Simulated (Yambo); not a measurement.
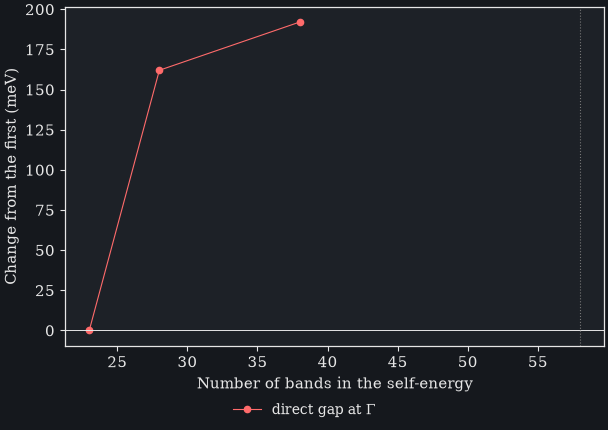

G0W0 gaps of zincblende ZnSe, space group F-43m, 2 atoms in the primitive cell (cubic a = 5.668 Å) as the number of bands in the self-energy is raised, all else fixed. Method: PBE, PseudoDojo 0.4.1 SR PBE standard, no spin polarisation, no spin-orbit coupling, 2×2×2 k mesh, 1170 eV cutoff, fixed occupations (Yambo).

| number of bands in the self-energy | direct gap at Γ (eV) |
| --- | --- |
| 23 | 2.709 |
| 28 | 2.871 |
| 38 | 2.901 |

Question: Estimate the values at 58 (dotted line), and the limit.

Answer: Lines in 1/N (N being the number of bands in the self-energy) through the last three points give 3.023 eV for the direct gap at Γ. The run gives 2.938 eV. The same form through the last three runs, this one included, points to 3.00 eV in the limit of this setting, but the form missed the last run by 0.08 eV, so that limit is no better.

The k mesh is coarse (spacing up to 0.96 Å⁻¹), so the values aren't converged. The potentials hold a filled d shell without the s and p states of that shell, which can shift GW and Hartree-Fock gaps by tenths of an eV. Spin-orbit coupling is left out, which matters for Se. The settings that aren't varied aren't converged either.

Run times: 4 timed runs behind this (inputs of 2 atoms) took 3.7 to 14 s of wall time each, on one thread of Arm Neoverse V1. The hosts were shared, so the times are rough. The ground-state runs before Yambo's aren't counted.
